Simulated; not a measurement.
Run report: Al₁₂Pt, geometry relaxation (part 1 of 2)

The run: geometry relaxation of Al₁₂Pt (slab, 13 atoms in the cell). Method and program: DFT LDA, scalar-relativistic, plane waves, PAW, PAW set soft_1, no spin polarisation.

The structure derives from an entry of the Crystallography Open Database. The input holds or restrains some coordinates. Forces given for the steps count only the free coordinates. Figures and captions count atoms from 1; the log counts them from 0 in places.

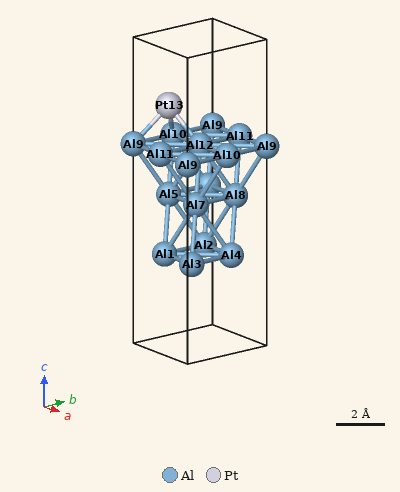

**Figure 1.** The starting structure (ball-and-stick view of the cell of the calculation, with the vacuum cut short, seen slightly off an axis; atoms are numbered from 1 in the order of the input). An atom can appear more than once, as a periodic image.

## Results in brief

- outcome: converged under the restraints of the input
- electrons treated: 54
- free energy: −18397.4241 eV
- work function, top face: 4.44 eV
- work function, bottom face: 4.15 eV
- Fermi energy: 0.774 eV
- gap on the k-point mesh: none (metallic)
- final volume: 550.74 Å³
- work function (upper face): 4.44 eV
- largest force (length of the vector) at the end, held atoms and coordinates included: 0.722 eV/Å
- hardware: 1 thread of AMD EPYC (Zen 5), 32 GiB of memory available, shared host
- wall time: 15 s
- peak memory: 0.64 GiB

## Remarks

Warnings of the run: the PAW datasets were made with another functional. Spin–orbit coupling is left out, which matters for Pt.

## The input
```yaml
crystal:
  lattice:
    - [5.634373102, 0.0, 0.0]
    - [-2.817186551, 4.8795102407, 0.0]
    - [0.0, 0.0, 20.0320257113]
  atoms:
    - { symbol: Al, position: [0.3333333333, 0.1666666667, 0.1996802549] }
    - { symbol: Al, position: [0.3333333333, 0.6666666667, 0.1996802549] }
    - { symbol: Al, position: [0.8333333333, 0.1666666667, 0.1996802549] }
    - { symbol: Al, position: [0.8333333333, 0.6666666667, 0.1996802549] }
    - { symbol: Al, position: [0.1666666667, 0.3333333333, 0.3128118626] }
    - { symbol: Al, position: [0.1666666667, 0.8333333333, 0.3128118626] }
    - { symbol: Al, position: [0.6666666667, 0.3333333333, 0.3128118626] }
    - { symbol: Al, position: [0.6666666667, 0.8333333333, 0.3128118626] }
    - { symbol: Al, position: [0.0, 0.0, 0.4259192672] }
    - { symbol: Al, position: [0.0, 0.5, 0.4259192672] }
    - { symbol: Al, position: [0.5, 0.0, 0.4259192672] }
    - { symbol: Al, position: [0.5, 0.5, 0.4259192672] }
    - { symbol: Pt, position: [0.1666666667, 0.3333333333, 0.5018562007] }
basis:
  ecutwfc: 420
kpoints:
  mp_grid: { grid: [6, 6, 1] }
hamiltonian:
  xc: lda
  pseudopotentials: { kind: paw, paw: { folder: soft_1 } }
scf:
  occupations: { method: gaussian, width: 0.1 }
output:
  forces: true
  eigenvalues: true
relax:
  adjacent_minimum: "off"
  f_tol: 0.025
  max_steps: 16
  constraints:
    - { sites: [0, 1, 2, 3, 4, 5, 6, 7, 8, 9, 10, 11] }
    - { sites: [12], fix: xy }
efield:
  axis: 3
  dipole_correction: true
  ramp_width: 0.04
```

Launched with:
```bash
dft run input.yaml --threads 1 --pin off --max-ram 3072MiB --backend cpu --events-out ev --progress --plain --runs-dir out
```

## Output
```
Warning: [file] the record states the generating functional pbe (its physics header spells it `PBE`), which answers neither for hamiltonian.xc's functional nor for the lda family's — results may be inconsistent (PPs are generated against a specific XC)
Warning: [file] the record states the generating functional pbe (its physics header spells it `PBE`), which answers neither for hamiltonian.xc's functional nor for the lda family's — results may be inconsistent (PPs are generated against a specific XC)
Engine: dft, x86_64-unknown-linux-gnu
Pseudopotentials: kind: paw
Pseudopotential: Al, paw, valence charge 3, recommended cutoff 420 eV (normal), [file]
Pseudopotential: Pt, paw, valence charge 18, recommended cutoff 420 eV (normal), [file]
Functional definition: SPW92
  exchange = slater_x
  correlation = pw_c
Crystal: 13 atoms, lattice volume = 550.740 Å³
Basis set: ecut = 420 eV, 10795 PW (Γ)
Bands: 40, of which v1, the nominal top of the filled ones, is band 27 counted from 1 (26 counted from 0)
Symmetry: 6 space group operations
Space group: P3m1 (ITA 156), of the structure as read, at distance tolerance 8.2e-5 Å
k-points: 7 of 36 (time reversal used)
Non-local potential: Al, projectors of the file, l = 0: 2, l = 1: 2, l = 2: 1
Non-local potential: Pt, projectors of the file, l = 0: 3, l = 1: 2, l = 2: 2, l = 3: 1
PAW form: soft (Blöchl's): semilocal exchange-correlation on the pseudo side does not see the compensation charge
PAW frozen core: Al, regenerated for the run's functional, and the local potential with it (the file was generated under x = pbe(κ = 0.804, μ = 0.2195149727645171), c = pbe(β = 0.06672455060314922))
PAW frozen core: Pt, regenerated for the run's functional, and the local potential with it (the file was generated under x = pbe(κ = 0.804, μ = 0.2195149727645171), c = pbe(β = 0.06672455060314922))
PAW one-centre angular grid: Al, 110 points (default); XC on 64 Gauss nodes
PAW one-centre angular grid: Pt, 590 points (default); XC on 64 Gauss nodes
Initial density: superposition of atomic densities (neutral atoms: chi_scale 0, normalization atom)
Initial wavefunctions: pseudopotential atomic-orbital guess
Functional: x = slater, c = lda
SCF iter   1: F=—  HF=-18401.546817 eV  |F-HF|=—  |Δ(HF+E_count)|=         —  Δρ=3.12e-2  dr2=2.76e1  ethr=3.10e-3  p=0.000 e·Å  D=2.22e-6 V/Å  ΔV_dip=-0.00 eV  dr2_dipole=7.11e-1  V_vac-E_F(+/−)=6.73/6.73 eV  ⟨swp⟩=10.0  Hψ=1657  notcnv=0  defer=1
efield: sawtooth ramp at fractional position 0.8308 (placed from the atoms, in the widest stretch of the axis that holds none; the zero of the levels goes with the place), width 0.0400; the density the first Hamiltonian is built on has a dipole p = 0.000 e·Å; the dipole correction subtracts the counter field D = 2.22e-6 V/Å, which shifts the + side's vacuum level by -0.00 eV against the − side's; the planar-averaged density in the ramp window peaks in size at 3.1e-6 e/Å³
preconditioner: auto → LDOS  [insulator: Δε(μ)=0.279 eV  Ē_g=6.465 eV  σ=0.100 eV  W_gap=0.68  n_scr=64 (ndim 8)  ℏωp=10.7 eV  f_vac=0.487  D(μ)=5.62/eV (n_scr^D=26)  ε∞_Penn≈3.8  β→1.0]
SCF iter   2: F=—  HF=-18403.529080 eV  |F-HF|=—  |Δ(HF+E_count)|=    1.98e0  Δρ=3.95e-2  dr2=4.10e1  ethr=3.10e-3  p=0.329 e·Å  D=1.08e-1 V/Å  ΔV_dip=-2.17 eV  dr2_dipole=7.08e0  V_vac-E_F(+/−)=1.70/3.86 eV  ⟨swp⟩=7.0  Hψ=1071  notcnv=0  defer=35
SCF iter   3: F=—  HF=-18397.680459 eV  |F-HF|=—  |Δ(HF+E_count)|=    5.85e0  Δρ=1.41e-2  dr2=3.09e0  ethr=3.10e-3  p=0.114 e·Å  D=3.76e-2 V/Å  ΔV_dip=-0.75 eV  dr2_dipole=7.25e-1  V_vac-E_F(+/−)=3.90/4.65 eV  ⟨swp⟩=4.6  Hψ=831  notcnv=0  defer=28
SCF iter   4: F=—  HF=-18397.302921 eV  |F-HF|=—  |Δ(HF+E_count)|=   3.78e-1  Δρ=6.87e-3  dr2=4.34e-1  ethr=3.10e-3  p=-0.004 e·Å  D=-1.34e-3 V/Å  ΔV_dip=0.03 eV  dr2_dipole=3.02e-2  V_vac-E_F(+/−)=4.11/4.08 eV  ⟨swp⟩=2.7  Hψ=535  notcnv=0  defer=28
SCF iter   5: F=—  HF=-18397.223246 eV  |F-HF|=—  |Δ(HF+E_count)|=   7.97e-2  Δρ=9.84e-4  dr2=1.34e-2  ethr=8.03e-4  p=0.004 e·Å  D=1.20e-3 V/Å  ΔV_dip=-0.02 eV  dr2_dipole=8.21e-3  V_vac-E_F(+/−)=4.23/4.25 eV  ⟨swp⟩=2.0  Hψ=489  notcnv=0  defer=32
SCF iter   6: F=—  HF=-18397.221902 eV  |F-HF|=—  |Δ(HF+E_count)|=   1.34e-3  Δρ=3.34e-4  dr2=2.02e-3  ethr=2.48e-5  p=-0.028 e·Å  D=-9.12e-3 V/Å  ΔV_dip=0.18 eV  dr2_dipole=1.10e-5  V_vac-E_F(+/−)=4.33/4.15 eV  ⟨swp⟩=2.0  Hψ=409  notcnv=0  defer=32
SCF iter   7: F=—  HF=-18397.221837 eV  |F-HF|=—  |Δ(HF+E_count)|=   6.50e-5  Δρ=1.79e-4  dr2=4.08e-4  ethr=3.74e-6  p=-0.033 e·Å  D=-1.10e-2 V/Å  ΔV_dip=0.22 eV  dr2_dipole=1.17e-4  V_vac-E_F(+/−)=4.37/4.15 eV  ⟨swp⟩=2.1  Hψ=382  notcnv=0  defer=32
SCF iter   8: F=—  HF=-18397.221792 eV  |F-HF|=—  |Δ(HF+E_count)|=   4.49e-5  Δρ=3.45e-5  dr2=3.12e-5  ethr=7.56e-7  p=-0.038 e·Å  D=-1.24e-2 V/Å  ΔV_dip=0.25 eV  dr2_dipole=7.69e-7  V_vac-E_F(+/−)=4.40/4.15 eV  ⟨swp⟩=2.3  Hψ=396  notcnv=0  defer=32
SCF iter   9: F=-18397.221787 eV  HF=-18397.221790 eV  |F-HF|=3.55e-6  |Δ(HF+E_count)|=   1.94e-6  Δρ=1.46e-5  dr2=3.27e-6  ethr=2.89e-8  p=-0.039 e·Å  D=-1.29e-2 V/Å  ΔV_dip=0.26 eV  dr2_dipole=1.38e-6  V_vac-E_F(+/−)=4.41/4.15 eV  ⟨swp⟩=24.3  Hψ=2006  notcnv=0
SCF 1 converged in 9 iterations: F = -18397.221787 eV  dr2 = 3.27e-6
  greatest PAW one-centre occupation: 1.000 electrons in one spin orbital (limit 2), on the Pt atom at site 12 (counted from 0), in its partial waves of l = 0
relax step   1: F+E_penalty+E_count = -18397.22178668 eV  Δ(F+E_penalty+E_count) = +0.000e0 eV  max|allowed force component| = 2.846e0 eV/Å  Δτ_max = 0.0000 Å  (9 SCF iters, dr2 threshold 1.56e-5 eV, accepted)
Initial density: handed on by an earlier stage of this run
Initial wavefunctions: those handed on with the density
iter 1 solved again at ethr=2.55e-4 eV; its pass at ethr=3.10e-3 eV (dr2=1.38e-1 eV) is discarded
SCF iter   1: F=—  HF=-18397.439466 eV  |F-HF|=—  |Δ(HF+E_count)|=         —  Δρ=4.13e-3  dr2=1.44e-1  ethr=2.55e-4  p=-0.039 e·Å  D=-1.29e-2 V/Å  ΔV_dip=0.26 eV  dr2_dipole=1.83e-2  V_vac-E_F(+/−)=4.42/4.16 eV  ⟨swp⟩=1.6  Hψ=994  notcnv=0  defer=34
efield: sawtooth ramp at fractional position 0.8308 (handed on by an earlier solve), width 0.0400; the density the first Hamiltonian is built on has a dipole p = -0.039 e·Å; the dipole correction subtracts the counter field D = -1.29e-2 V/Å, which shifts the + side's vacuum level by +0.26 eV against the − side's; the planar-averaged density in the ramp window peaks in size at 3.8e-6 e/Å³
preconditioner: auto → LDOS  [insulator: Δε(μ)=0.199 eV  Ē_g=6.197 eV  σ=0.100 eV  W_gap=0.72  n_scr=64 (ndim 8)  ℏωp=10.7 eV  f_vac=0.500  D(μ)=3.02/eV (n_scr^D=6)  ε∞_Penn≈4.0  β→1.0]
SCF iter   2: F=—  HF=-18397.437282 eV  |F-HF|=—  |Δ(HF+E_count)|=   2.18e-3  Δρ=3.71e-3  dr2=1.79e-1  ethr=2.55e-4  p=-0.055 e·Å  D=-1.82e-2 V/Å  ΔV_dip=0.37 eV  dr2_dipole=2.91e-2  V_vac-E_F(+/−)=4.49/4.13 eV  ⟨swp⟩=2.9  Hψ=497  notcnv=0  defer=34
SCF iter   3: F=—  HF=-18397.412587 eV  |F-HF|=—  |Δ(HF+E_count)|=   2.47e-2  Δρ=4.90e-4  dr2=2.41e-3  ethr=2.55e-4  p=-0.041 e·Å  D=-1.34e-2 V/Å  ΔV_dip=0.27 eV  dr2_dipole=2.33e-4  V_vac-E_F(+/−)=4.42/4.16 eV  ⟨swp⟩=2.9  Hψ=561  notcnv=0  defer=34
SCF iter   4: F=—  HF=-18397.412199 eV  |F-HF|=—  |Δ(HF+E_count)|=   3.88e-4  Δρ=1.23e-4  dr2=2.23e-4  ethr=4.46e-6  p=-0.044 e·Å  D=-1.43e-2 V/Å  ΔV_dip=0.29 eV  dr2_dipole=1.70e-7  V_vac-E_F(+/−)=4.44/4.15 eV  ⟨swp⟩=2.4  Hψ=440  notcnv=0  defer=34
SCF iter   5: F=-18397.412144 eV  HF=-18397.412145 eV  |F-HF|=8.48e-7  |Δ(HF+E_count)|=   5.34e-5  Δρ=2.81e-5  dr2=3.80e-6  ethr=1.85e-7  p=-0.043 e·Å  D=-1.40e-2 V/Å  ΔV_dip=0.28 eV  dr2_dipole=1.35e-7  V_vac-E_F(+/−)=4.43/4.15 eV  ⟨swp⟩=16.7  Hψ=1805  notcnv=0
SCF 2 converged in 5 iterations: F = -18397.412144 eV  dr2 = 3.80e-6
relax step   2: F+E_penalty+E_count = -18397.41214434 eV  Δ(F+E_penalty+E_count) = -1.904e-1 eV  max|allowed force component| = 6.347e-1 eV/Å  Δτ_max = 0.1121 Å  (5 SCF iters, dr2 threshold 1.00e-4 eV, accepted)
SCF iter   1: F=—  HF=-18397.426961 eV  |F-HF|=—  |Δ(HF+E_count)|=         —  Δρ=1.36e-3  dr2=1.77e-2  ethr=2.63e-4  p=-0.043 e·Å  D=-1.40e-2 V/Å  ΔV_dip=0.28 eV  dr2_dipole=2.66e-3  V_vac-E_F(+/−)=4.44/4.16 eV  ⟨swp⟩=2.3  Hψ=586  notcnv=0  defer=32
efield: sawtooth ramp at fractional position 0.8308 (handed on by an earlier solve), width 0.0400; the density the first Hamiltonian is built on has a dipole p = -0.043 e·Å; the dipole correction subtracts the counter field D = -1.40e-2 V/Å, which shifts the + side's vacuum level by +0.28 eV against the − side's; the planar-averaged density in the ramp window peaks in size at 4.0e-6 e/Å³
preconditioner: auto → LDOS  [insulator: Δε(μ)=0.185 eV  Ē_g=6.147 eV  σ=0.100 eV  W_gap=0.66  n_scr=64 (ndim 8)  ℏωp=10.7 eV  f_vac=0.499  D(μ)=2.95/eV (n_scr^D=6)  ε∞_Penn≈4.0  β→1.0]
SCF iter   2: F=—  HF=-18397.427040 eV  |F-HF|=—  |Δ(HF+E_count)|=   7.96e-5  Δρ=1.24e-3  dr2=2.12e-2  ethr=3.28e-5  p=-0.050 e·Å  D=-1.64e-2 V/Å  ΔV_dip=0.33 eV  dr2_dipole=3.47e-3  V_vac-E_F(+/−)=4.47/4.15 eV  ⟨swp⟩=2.4  Hψ=562  notcnv=0  defer=32
SCF iter   3: F=—  HF=-18397.424027 eV  |F-HF|=—  |Δ(HF+E_count)|=   3.01e-3  Δρ=1.38e-4  dr2=2.00e-4  ethr=3.28e-5  p=-0.043 e·Å  D=-1.43e-2 V/Å  ΔV_dip=0.29 eV  dr2_dipole=2.24e-5  V_vac-E_F(+/−)=4.44/4.15 eV  ⟨swp⟩=2.1  Hψ=370  notcnv=0  defer=32
SCF iter   4: F=-18397.424031 eV  HF=-18397.424043 eV  |F-HF|=1.24e-5  |Δ(HF+E_count)|=   1.65e-5  Δρ=4.11e-5  dr2=1.50e-5  ethr=4.66e-8  p=-0.045 e·Å  D=-1.46e-2 V/Å  ΔV_dip=0.29 eV  dr2_dipole=5.46e-8  V_vac-E_F(+/−)=4.45/4.15 eV  ⟨swp⟩=15.3  Hψ=1897  notcnv=0
SCF 3 converged in 4 iterations: F = -18397.424031 eV  dr2 = 1.50e-5
relax step   3: F+E_penalty+E_count = -18397.42403078 eV  Δ(F+E_penalty+E_count) = -1.189e-2 eV  max|allowed force component| = 4.905e-2 eV/Å  Δτ_max = 0.0352 Å  (4 SCF iters, dr2 threshold 2.52e-5 eV, accepted)
SCF iter   1: F=—  HF=-18397.424083 eV  |F-HF|=—  |Δ(HF+E_count)|=         —  Δρ=1.47e-4  dr2=1.97e-4  ethr=2.58e-6  p=-0.045 e·Å  D=-1.46e-2 V/Å  ΔV_dip=0.29 eV  dr2_dipole=2.78e-5  V_vac-E_F(+/−)=4.45/4.15 eV  ⟨swp⟩=2.4  Hψ=530  notcnv=0
efield: sawtooth ramp at fractional position 0.8308 (handed on by an earlier solve), width 0.0400; the density the first Hamiltonian is built on has a dipole p = -0.045 e·Å; the dipole correction subtracts the counter field D = -1.46e-2 V/Å, which shifts the + side's vacuum level by +0.29 eV against the − side's; the planar-averaged density in the ramp window peaks in size at 3.9e-6 e/Å³
preconditioner: auto → LDOS  [insulator: Δε(μ)=0.182 eV  Ē_g=6.137 eV  σ=0.100 eV  W_gap=0.64  n_scr=64 (ndim 8)  ℏωp=10.7 eV  f_vac=0.499  D(μ)=2.93/eV (n_scr^D=6)  ε∞_Penn≈4.1  β→1.0]
SCF iter   2: F=—  HF=-18397.424067 eV  |F-HF|=—  |Δ(HF+E_count)|=   1.53e-5  Δρ=1.37e-4  dr2=2.13e-4  ethr=3.65e-7  p=-0.044 e·Å  D=-1.46e-2 V/Å  ΔV_dip=0.29 eV  dr2_dipole=3.29e-5  V_vac-E_F(+/−)=4.45/4.15 eV  ⟨swp⟩=2.0  Hψ=517  notcnv=0
SCF iter   3: F=—  HF=-18397.424038 eV  |F-HF|=—  |Δ(HF+E_count)|=   2.93e-5  Δρ=1.51e-5  dr2=1.46e-6  ethr=3.65e-7  p=-0.044 e·Å  D=-1.46e-2 V/Å  ΔV_dip=0.29 eV  dr2_dipole=1.38e-8  V_vac-E_F(+/−)=4.45/4.15 eV  ⟨swp⟩=2.7  Hψ=437  notcnv=0
SCF iter   4: F=—  HF=-18397.424110 eV  |F-HF|=—  |Δ(HF+E_count)|=   7.14e-5  Δρ=4.75e-6  dr2=4.94e-7  ethr=2.71e-9  p=-0.044 e·Å  D=-1.46e-2 V/Å  ΔV_dip=0.29 eV  dr2_dipole=5.55e-8  V_vac-E_F(+/−)=4.45/4.15 eV  ⟨swp⟩=2.7  Hψ=493  notcnv=0
SCF iter   5: F=-18397.424109 eV  HF=-18397.424109 eV  |F-HF|=6.69e-9  |Δ(HF+E_count)|=   7.22e-8  Δρ=9.37e-7  dr2=8.93e-9  ethr=1.85e-10  p=-0.044 e·Å  D=-1.46e-2 V/Å  ΔV_dip=0.29 eV  dr2_dipole=3.08e-9  V_vac-E_F(+/−)=4.44/4.15 eV  ⟨swp⟩=10.7  Hψ=1414  notcnv=0
SCF 4 converged in 5 iterations: F = -18397.424109 eV  dr2 = 8.93e-9
relax step   4: F+E_penalty+E_count = -18397.42410943 eV  Δ(F+E_penalty+E_count) = -7.865e-5 eV  max|allowed force component| = 2.689e-3 eV/Å  Δτ_max = 0.0031 Å  (5 SCF iters, accepted)
```

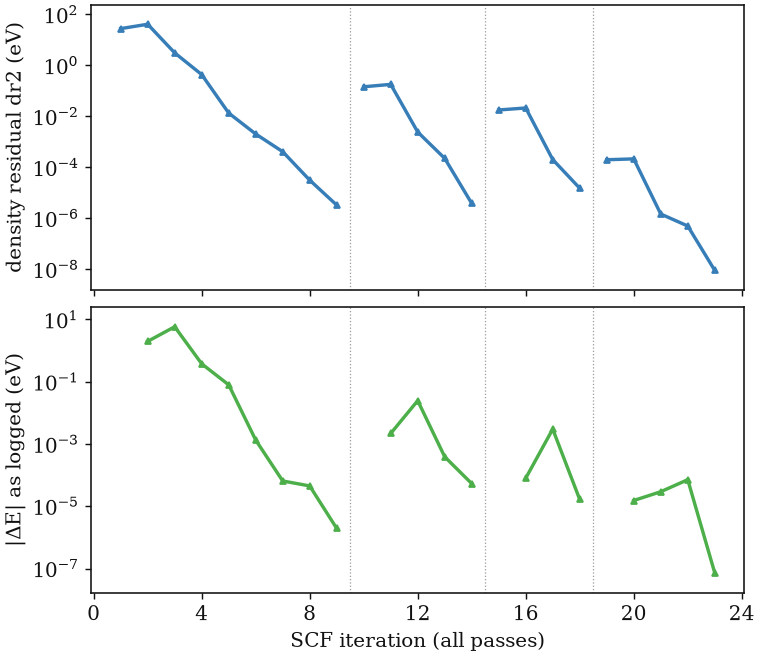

**Figure 2.** Convergence of the self-consistent field: density residual dr2 and size of the energy change against the SCF iteration. The dotted lines part the SCF passes of the relaxation: geometry steps, rejected trials and re-solves on a re-selected basis. The passes take 9, 5, 4 and 5 iterations.
